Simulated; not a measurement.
# TiSi2: a test of stability by relaxation, part 2 of 2

This session takes TiSi2 and sets out to relax the cell and break the symmetry and see whether a relaxation comes back.

DFT PBEsol, scalar-relativistic, plane waves, PAW.

### Step 4. Zero of the scan

input.yaml

```yaml
crystal:
  lattice:
    - [-1.4670367766, 1.6943352532, 4.16746853]
    - [1.4670367766, -1.6943352532, 4.16746853]
    - [1.4670367766, 1.6943352532, -4.16746853]
  atoms:
    - { symbol: Ti, position: [0.0, 0.0, 0.0] }
    - { symbol: Si, position: [0.3303789148, 0.3303789148, 0.0] }
    - { symbol: Si, position: [0.6696210852, 0.6696210852, 0.0] }
basis:
  ecutwfc: 420
kpoints:
  mp_grid: { grid: [16, 16, 16] }
hamiltonian:
  xc: pbesol
scf:
  occupations: { method: gaussian, width: 0.15 }
output:
  forces: true
  stress: true
  eigenvalues: true
```

Command:

```bash
> dft run input.yaml --threads 1 --pin off --max-ram 2560MiB --backend cpu --events-out ev --progress --plain --runs-dir out
```

The program printed:

```text
Warning: RAYON_NUM_THREADS=1 ignored (pool sized by the plan → 1); use --threads N
basis.fft_grid_basis auto: the FFT boxes are laid along the combinations [[1, 0, 1], [0, 1, 1], [0, 0, 1]] of the cell's own vectors, 3.389, 2.934 and 4.732 Å long. The dense box has 24×20×32 points. Along the cell's own vectors, as sized, it would have 32×32×32, 2.13 times as many. Of the 8 symmetry operations that the crystal satisfies within crystal.symmetry.tolerance (time reversal apart; of a slab, those that keep its plane) the dense box along the cell's own vectors carries 8, and the one as laid loses 6 of those. basis.fft_grid_basis: typed keeps the cell's own vectors: state it where this run's energies or levels are differenced outside the engine with another run's, or held beside a run that keeps those vectors.
Engine: dft, x86_64-unknown-linux-gnu
Pseudopotentials: kind: paw
Pseudopotential: Ti, paw, valence charge 12, recommended cutoff 420 eV (normal), Ti.paw
Pseudopotential: Si, paw, valence charge 4, recommended cutoff 420 eV (normal), Si.paw
Functional definition: PBEsol
  exchange = pbesol_x
  correlation = pbesol_c
Crystal: 3 atoms, lattice volume = 41.436 Å³
Basis set: ecut = 420 eV, 817 PW (Γ), FFT grids on a1+a3, a2+a3, a3, exchange–correlation on 48×40×64 points (8 copies of the dense FFT grid, shifted against one another)
Bands: 14, of which v1, the nominal top of the filled ones, is band 10 counted from 1 (9 counted from 0)
Symmetry: 8 space group operations
Space group: Immm (ITA 71), of the structure as read, at distance tolerance 3.5e-5 Å
k-points: 621 of 4096
Non-local potential: Ti, projectors of the file, l = 0: 3, l = 1: 2, l = 2: 3, l = 3: 1
Non-local potential: Si, projectors of the file, l = 0: 2, l = 1: 2, l = 2: 2
PAW form: soft (Blöchl's): semilocal exchange-correlation on the pseudo side does not see the compensation charge
PAW frozen core: Ti, regenerated for the run's functional, and the local potential with it (the file was generated under x = pbe(κ = 0.804, μ = 0.2195149727645171), c = pbe(β = 0.06672455060314922))
PAW frozen core: Si, regenerated for the run's functional, and the local potential with it (the file was generated under x = pbe(κ = 0.804, μ = 0.2195149727645171), c = pbe(β = 0.06672455060314922))
PAW one-centre angular grid: Ti, 590 points (default); XC on 64 Gauss nodes
PAW one-centre angular grid: Si, 110 points (default); XC on 64 Gauss nodes
Initial density: superposition of atomic densities (neutral atoms: chi_scale 0, normalization atom), corrected by the library's trained network
Initial wavefunctions: pseudopotential atomic-orbital guess
Functional: x = pbesol(κ = 0.804, μ = 0.12345679012345678), c = pbesol(β = 0.046)
SCF iter   1: F=—  HF=-3718.403146 eV  |F-HF|=—  |Δ(HF+E_count)|=         —  Δρ=5.25e-3  dr2=1.17e-2  ethr=1.77e-3  ⟨swp⟩=5.0  Hψ=47955  notcnv=0
preconditioner: auto → Kerker (q_TF=auto, 2.416 Å⁻¹)  [metal: Δε(μ)=0.001 eV  Ē_g=6.723 eV  σ=0.150 eV  W_gap=0.00  n_scr=10 (ndim 8)  ℏωp=20.0 eV  f_vac=0.000  D(μ)=1.32/eV (n_scr^D=10)]
SCF iter   2: F=—  HF=-3718.400637 eV  |F-HF|=—  |Δ(HF+E_count)|=   2.51e-3  Δρ=2.93e-3  dr2=4.34e-3  ethr=5.83e-5  ⟨swp⟩=1.0  Hψ=13662  notcnv=0
SCF iter   3: F=—  HF=-3718.399514 eV  |F-HF|=—  |Δ(HF+E_count)|=   1.12e-3  Δρ=9.13e-4  dr2=3.81e-4  ethr=2.17e-5  ⟨swp⟩=2.3  Hψ=12001  notcnv=0
SCF iter   4: F=—  HF=-3718.399437 eV  |F-HF|=—  |Δ(HF+E_count)|=   7.77e-5  Δρ=2.26e-4  dr2=1.70e-5  ethr=1.91e-6  ⟨swp⟩=2.9  Hψ=14546  notcnv=0
SCF iter   5: F=—  HF=-3718.399425 eV  |F-HF|=—  |Δ(HF+E_count)|=   1.14e-5  Δρ=4.40e-5  dr2=3.93e-7  ethr=8.51e-8  ⟨swp⟩=2.7  Hψ=12915  notcnv=0
SCF iter   6: F=-3718.399425 eV  HF=-3718.399425 eV  |F-HF|=9.10e-9  |Δ(HF+E_count)|=   1.79e-8  Δρ=6.77e-6  dr2=1.73e-8  ethr=5.00e-10  ⟨swp⟩=5.4  Hψ=38194  notcnv=0
SCF 1 converged in 6 iterations: F = -3718.399425 eV  dr2 = 1.73e-8
SCF converged after 6 iterations
Free energy (F): -3718.399425 eV
Harris-Foulkes:  -3718.399425 eV  (|F-HF|=9.10e-9)
Internal energy: -3718.384446 eV  (E = F + TS)
E sigma→0 (E₀):  -3718.391936 eV
Entropy (-TS):   -0.014979 eV (-4.993 meV/atom)
Fermi energy:    12.672324 eV
--- Per-component energies (eV) ---
  E_band       = -102.581571
  E_kinetic    = 360.313762
  E_local      = -1012.721024  (includes V_loc(G=0)·N_el)
  E_nonlocal   = 59.656961
  E_hartree    = 443.273574
  E_xc         = -210.508033
  E_vxc        = -221.015508  (∫ρ·V_xc dr)
  E_paw        = -2020.104038  (= ΣΔE_a)
  E_vpaw       = -175.359480  (= ΣTr[D̂ρ^β])
  E_aug_tail   = 0.000134  (compensation charges beyond the density's cutoff)
  E_ewald      = -1338.498288
  E_core_change = 0.202506  (= ΣΔE_core)
  E_smearing   = -0.014979  (= −TS)
  E_closure    = -0.000000  (closes the sum)
  Σ components = -3718.399425   (vs F -3718.399425, Δ=0.00e0)
--- Forces (eV/Å), atoms counted from 1 ---
  atom   1  Ti     0.00000000     0.00000000     0.00000000
  atom   2  Si     0.00000000     0.00000000    -0.02556477
  atom   3  Si     0.00000000     0.00000000     0.02556477
  max |Σ_I F_I| component: 0.00e0 eV/Å
--- Stress (GPa, compression-positive) ---
        0.076058       0.000000       0.000000
        0.000000      -0.008093       0.000000
        0.000000       0.000000      -0.038283
  P = ⅓ Tr σ = 0.0099 GPa (0.099 kbar)
--- Band table (eV; the first three rows and the last of 621) ---
  k-point 0: bands = ["-43.2226", "-19.6700", "-19.6515", "-19.3943", "-0.0031", "7.8447", "8.6447", "10.5670", "12.0264", "13.4063", "14.8685", "15.1469", "15.9444", "16.6334"]
  k-point 1: bands = ["-43.2208", "-19.6679", "-19.6542", "-19.4081", "0.1163", "7.9459", "8.5847", "10.4541", "12.0153", "13.0822", "14.6181", "15.0240", "16.2961", "16.5990"]
  k-point 2: bands = ["-43.2157", "-19.6619", "-19.6614", "-19.4473", "0.4707", "8.2227", "8.4131", "10.1813", "11.9891", "12.3958", "13.7353", "15.2339", "16.5026", "16.6790"]
  k-point 620: bands = ["-43.2223", "-19.6823", "-19.6523", "-19.3947", "1.2013", "3.7536", "11.3817", "11.4744", "12.3224", "13.1868", "14.6920", "15.1347", "15.2064", "16.5753"]
```

It took 51 s on 1 thread of Intel Xeon at 2.50GHz (Skylake/Cascade Lake), shared host; peak memory 0.6 GiB.

Reference values: F = -3718.3994 eV; pressure 0.01 GPa; largest force 0.026 eV/Å; gap on the mesh none (metal).

### Step 5. The disturbance

All atoms moved at random, sigma 0.25 Å a component, cell strained at random, sigma 0.1. Displacements in the unstrained cell, with the mean shift removed:

| atom | ux (Å) | uy (Å) | uz (Å) |
| --- | --- | --- | --- |
| Ti1 | 0.053 | 0.029 | 0.056 |
| Si2 | -0.017 | 0.322 | -0.272 |
| Si3 | -0.036 | -0.350 | 0.216 |

Strain (xx, yy, zz, yz, xz, xy; engineering shear): (-0.0470, -0.0164, -0.0735, 0.0159, -0.0782, 0.1093).

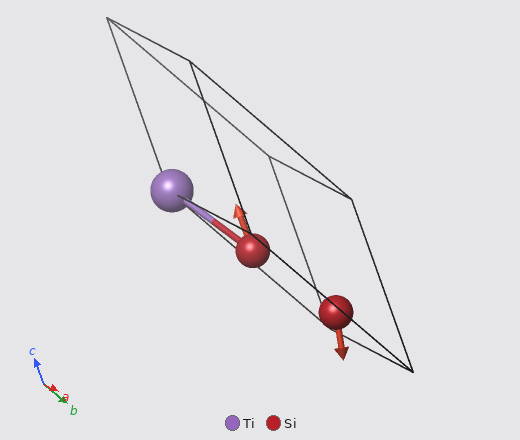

The displacements as arrows, enlarged. Each atom of the cell is drawn once.

### Step 6. Single point of the disturbed structure

input.yaml

```yaml
crystal:
  lattice:
    - [-1.4685784689, 1.6194015981, 3.9320727726]
    - [1.142514069, -1.5532456161, 3.7903947073]
    - [1.6537386419, 1.7135661801, -3.9051762498]
  atoms:
    - { symbol: Ti, position: [0.015170493, 0.0248708534, 0.0266219412] }
    - { symbol: Si, position: [0.392696168, 0.291928412, 0.089137106] }
    - { symbol: Si, position: [0.592133339, 0.6832007347, -0.1157590472] }
basis:
  ecutwfc: 420
kpoints:
  mp_grid: { grid: [16, 16, 16] }
hamiltonian:
  xc: pbesol
scf:
  occupations: { method: gaussian, width: 0.15 }
output:
  forces: true
  stress: true
  eigenvalues: true
```

Command:

```bash
> dft run input.yaml --threads 1 --pin off --max-ram 2560MiB --backend cpu --events-out ev --progress --plain --runs-dir out
```

The program printed:

```text
Warning: RAYON_NUM_THREADS=1 ignored (pool sized by the plan → 1); use --threads N
basis.fft_grid_basis auto: the FFT boxes are laid along the combinations [[1, 0, 1], [0, 1, 1], [0, -1, 0]] of the cell's own vectors, 3.338, 2.803 and 4.253 Å long. The dense box has 24×20×30 points. Along the cell's own vectors, as sized, it would have 32×30×32, 2.13 times as many. basis.fft_grid_basis: typed keeps the cell's own vectors: state it where this run's energies or levels are differenced outside the engine with another run's, or held beside a run that keeps those vectors.
[... 7 set-up lines as earlier in the session ...]
Crystal: 3 atoms, lattice volume = 35.805 Å³
Basis set: ecut = 420 eV, 707 PW (Γ), FFT grids on a1+a3, a2+a3, −a2, exchange–correlation on 48×40×60 points (8 copies of the dense FFT grid, shifted against one another)
Bands: 14, of which v1, the nominal top of the filled ones, is band 10 counted from 1 (9 counted from 0)
Symmetry: 1 space group operations
Space group: P1 (ITA 1), of the structure as read, at distance tolerance 3.3e-5 Å
k-points: 2052 of 4096 (time reversal used)
[... 10 set-up lines as earlier in the session ...]
SCF iter   1: F=—  HF=-3712.719751 eV  |F-HF|=—  |Δ(HF+E_count)|=         —  Δρ=7.53e-3  dr2=2.00e-2  ethr=1.77e-3  ⟨swp⟩=5.0  Hψ=170600  notcnv=0
preconditioner: auto → Kerker (q_TF=auto, 2.476 Å⁻¹)  [metal: Δε(μ)=0.001 eV  Ē_g=7.461 eV  σ=0.150 eV  W_gap=0.00  n_scr=10 (ndim 8)  ℏωp=21.5 eV  f_vac=0.000  D(μ)=1.57/eV (n_scr^D=12)]
SCF iter   2: F=—  HF=-3712.716601 eV  |F-HF|=—  |Δ(HF+E_count)|=   3.15e-3  Δρ=4.39e-3  dr2=6.71e-3  ethr=1.00e-4  ⟨swp⟩=1.0  Hψ=45144  notcnv=0
SCF iter   3: F=—  HF=-3712.714951 eV  |F-HF|=—  |Δ(HF+E_count)|=   1.65e-3  Δρ=5.08e-4  dr2=1.53e-4  ethr=3.36e-5  ⟨swp⟩=2.5  Hψ=41742  notcnv=0
SCF iter   4: F=—  HF=-3712.714923 eV  |F-HF|=—  |Δ(HF+E_count)|=   2.82e-5  Δρ=1.56e-4  dr2=1.22e-5  ethr=7.66e-7  ⟨swp⟩=2.1  Hψ=36129  notcnv=0
SCF iter   5: F=—  HF=-3712.714901 eV  |F-HF|=—  |Δ(HF+E_count)|=   2.18e-5  Δρ=3.52e-5  dr2=6.49e-7  ethr=6.12e-8  ⟨swp⟩=2.5  Hψ=41408  notcnv=0
```

It took 4.3 min on 1 thread of Intel Xeon at 2.50GHz (Skylake/Cascade Lake), shared host.

It was stopped at the time limit.

### Step 7. The disturbance

Atom 1 moved 0.45 Å. Displacements in the unstrained cell, with the mean shift removed:

| atom | ux (Å) | uy (Å) | uz (Å) |
| --- | --- | --- | --- |
| Ti1 | 0.180 | -0.187 | 0.151 |
| Si2 | -0.090 | 0.093 | -0.076 |
| Si3 | -0.090 | 0.093 | -0.076 |

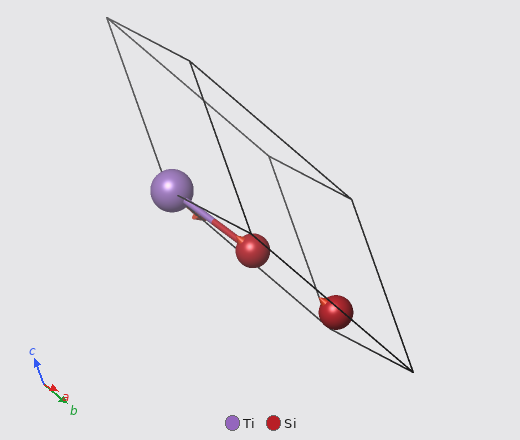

The displacements as arrows, enlarged. Each atom of the cell is drawn once.

### Step 8. The disturbed cell, one point

input.yaml

```yaml
crystal:
  lattice:
    - [-1.4670367766, 1.6943352532, 4.16746853]
    - [1.4670367766, -1.6943352532, 4.16746853]
    - [1.4670367766, 1.6943352532, -4.16746853]
  atoms:
    - { symbol: Ti, position: [-0.0369269727, 0.0793700761, 0.0061312928] }
    - { symbol: Si, position: [0.3488424011, 0.2906938768, -0.0030656464] }
    - { symbol: Si, position: [0.6880845715, 0.6299360472, -0.0030656464] }
basis:
  ecutwfc: 420
kpoints:
  mp_grid: { grid: [16, 16, 16] }
hamiltonian:
  xc: pbesol
scf:
  occupations: { method: gaussian, width: 0.15 }
output:
  forces: true
  stress: true
  eigenvalues: true
```

Command:

```bash
> dft run input.yaml --threads 1 --pin off --max-ram 2560MiB --backend cpu --events-out ev --progress --plain --runs-dir out
```

The program printed:

```text
Warning: RAYON_NUM_THREADS=1 ignored (pool sized by the plan → 1); use --threads N
basis.fft_grid_basis auto: the FFT boxes are laid along the combinations [[1, 0, 1], [0, 1, 1], [0, 0, 1]] of the cell's own vectors, 3.389, 2.934 and 4.732 Å long. The dense box has 24×20×32 points. Along the cell's own vectors, as sized, it would have 32×32×32, 2.13 times as many. basis.fft_grid_basis: typed keeps the cell's own vectors: state it where this run's energies or levels are differenced outside the engine with another run's, or held beside a run that keeps those vectors.
[... 7 set-up lines as earlier in the session ...]
Crystal: 3 atoms, lattice volume = 41.436 Å³
Basis set: ecut = 420 eV, 817 PW (Γ), FFT grids on a1+a3, a2+a3, a3, exchange–correlation on 48×40×64 points (8 copies of the dense FFT grid, shifted against one another)
Bands: 14, of which v1, the nominal top of the filled ones, is band 10 counted from 1 (9 counted from 0)
[... 1 set-up line as earlier in the session ...]
Space group: P1 (ITA 1), of the structure as read, at distance tolerance 3.5e-5 Å
k-points: 2052 of 4096 (time reversal used)
[... 10 set-up lines as earlier in the session ...]
SCF iter   1: F=—  HF=-3717.431226 eV  |F-HF|=—  |Δ(HF+E_count)|=         —  Δρ=5.84e-3  dr2=1.29e-2  ethr=1.77e-3  ⟨swp⟩=5.0  Hψ=162289  notcnv=0
preconditioner: auto → Kerker (q_TF=auto, 2.416 Å⁻¹)  [metal: Δε(μ)=0.001 eV  Ē_g=6.699 eV  σ=0.150 eV  W_gap=0.00  n_scr=10 (ndim 8)  ℏωp=20.0 eV  f_vac=0.000  D(μ)=1.33/eV (n_scr^D=10)]
SCF iter   2: F=—  HF=-3717.428534 eV  |F-HF|=—  |Δ(HF+E_count)|=   2.69e-3  Δρ=2.96e-3  dr2=5.03e-3  ethr=6.43e-5  ⟨swp⟩=1.0  Hψ=45386  notcnv=0
SCF iter   3: F=—  HF=-3717.427450 eV  |F-HF|=—  |Δ(HF+E_count)|=   1.08e-3  Δρ=1.58e-3  dr2=9.61e-4  ethr=2.51e-5  ⟨swp⟩=2.2  Hψ=36708  notcnv=0
SCF iter   4: F=—  HF=-3717.427200 eV  |F-HF|=—  |Δ(HF+E_count)|=   2.50e-4  Δρ=2.10e-4  dr2=1.49e-5  ethr=4.80e-6  ⟨swp⟩=2.2  Hψ=45287  notcnv=0
SCF iter   5: F=—  HF=-3717.427218 eV  |F-HF|=—  |Δ(HF+E_count)|=   1.79e-5  Δρ=4.51e-5  dr2=5.54e-7  ethr=7.46e-8  ⟨swp⟩=2.4  Hψ=48184  notcnv=0
```

Run time: 3.6 min. Hardware: 1 thread of Intel Xeon at 2.50GHz (Skylake/Cascade Lake), shared host.

The run hit its time limit, so its numbers aren't used.

### Step 9. Breaking the symmetry

Cell sheared at random, sigma 0.06, atoms nudged by 0.01 Å. Displacements in the unstrained cell, with the mean shift removed:

| atom | ux (Å) | uy (Å) | uz (Å) |
| --- | --- | --- | --- |
| Ti1 | 0.009 | 0.003 | 0.004 |
| Si2 | -0.020 | -0.008 | -0.001 |
| Si3 | 0.011 | 0.005 | -0.003 |

Strain (xx, yy, zz, yz, xz, xy; engineering shear): (0.0227, -0.0498, 0.0271, -0.0334, 0.0041, 0.0795).

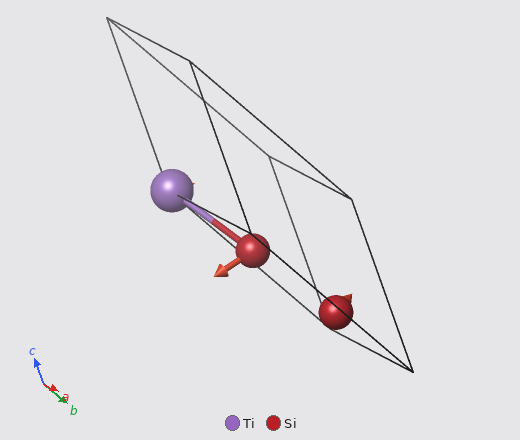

The displacements as arrows, enlarged. Each atom of the cell is drawn once.

### Step 10. The disturbed cell, one point

input.yaml

```yaml
crystal:
  lattice:
    - [-1.4245197234, 1.4820317361, 4.2491097787]
    - [1.4414395999, -1.6211735223, 4.3116357253]
    - [1.5592830467, 1.7378580751, -4.3056795721]
  atoms:
    - { symbol: Ti, position: [0.0014127937, 0.0036945554, 0.0041760194] }
    - { symbol: Si, position: [0.3277599833, 0.3233478116, -0.0093217282] }
    - { symbol: Si, position: [0.670827223, 0.672957633, 0.0051457088] }
basis:
  ecutwfc: 420
kpoints:
  mp_grid: { grid: [16, 16, 16] }
hamiltonian:
  xc: pbesol
scf:
  occupations: { method: gaussian, width: 0.15 }
output:
  forces: true
  stress: true
  eigenvalues: true
  write_density: true
  write_potential: true
  elf: true
  volumetric_format: npy
```

Command:

```bash
> dft run input.yaml --threads 1 --pin off --max-ram 2560MiB --backend cpu --events-out ev --progress --plain --runs-dir out
```

The program printed:

```text
Warning: RAYON_NUM_THREADS=1 ignored (pool sized by the plan → 1); use --threads N
[... 7 set-up lines as earlier in the session ...]
Crystal: 3 atoms, lattice volume = 41.278 Å³
Basis set: ecut = 420 eV, 793 PW (Γ), exchange–correlation on 64×72×72 points (8 copies of the dense FFT grid, shifted against one another)
Bands: 14, of which v1, the nominal top of the filled ones, is band 10 counted from 1 (9 counted from 0)
[... 2 set-up lines as earlier in the session ...]
k-points: 2052 of 4096 (time reversal used)
[... 10 set-up lines as earlier in the session ...]
SCF iter   1: F=—  HF=-3718.205636 eV  |F-HF|=—  |Δ(HF+E_count)|=         —  Δρ=5.13e-3  dr2=7.40e-3  ethr=1.77e-3  ⟨swp⟩=5.0  Hψ=158771  notcnv=0
preconditioner: auto → Kerker (q_TF=auto, 2.418 Å⁻¹)  [metal: Δε(μ)=0.000 eV  Ē_g=6.732 eV  σ=0.150 eV  W_gap=0.00  n_scr=10 (ndim 8)  ℏωp=20.0 eV  f_vac=0.000  D(μ)=1.72/eV (n_scr^D=10)]
SCF iter   2: F=—  HF=-3718.203995 eV  |F-HF|=—  |Δ(HF+E_count)|=   1.64e-3  Δρ=2.33e-3  dr2=2.42e-3  ethr=3.70e-5  ⟨swp⟩=2.2  Hψ=64703  notcnv=0
SCF iter   3: F=—  HF=-3718.203609 eV  |F-HF|=—  |Δ(HF+E_count)|=   3.85e-4  Δρ=1.31e-3  dr2=5.71e-4  ethr=1.21e-5  ⟨swp⟩=1.1  Hψ=29235  notcnv=0
```

Run time: 3.1 min. Hardware: 1 thread of Intel Xeon at 2.50GHz (Skylake/Cascade Lake), shared host.

The run hit its time limit, so its numbers aren't used.

### Step 11. Outcome

This closing draws on all 2 parts. Changes of volume or cell count from the first structure of part 1.

| quantity | value |
| --- | --- |
| relaxed cell (conventional) | a = 2.934 Å, b = 3.389 Å, c = 8.335 Å, α = 90.00°, β = 90.00°, γ = 90.00° |
| space group (0.01 Å) | Immm (No. 71) |
| volume | 13.81 Å³/atom |
| formation energy (elements from runs with the same settings, not shown) | -0.50 eV/atom |
| all atoms moved at random, sigma 0.25 A a component, cell strained at random, sigma 0.1 | timeout |
| atom 1 moved 0.45 A | timeout |
| cell sheared at random, sigma 0.06, atoms nudged by 0.01 A | timeout |

What this shows: The relaxed volume is 2.5 % smaller than at the start. Test of stability by relaxation, step 5: this part did not finish, so it gives no result. Test of stability by relaxation, step 7: this part did not finish, so it gives no result. Test of stability by relaxation, step 9: this part did not finish, so it gives no result.
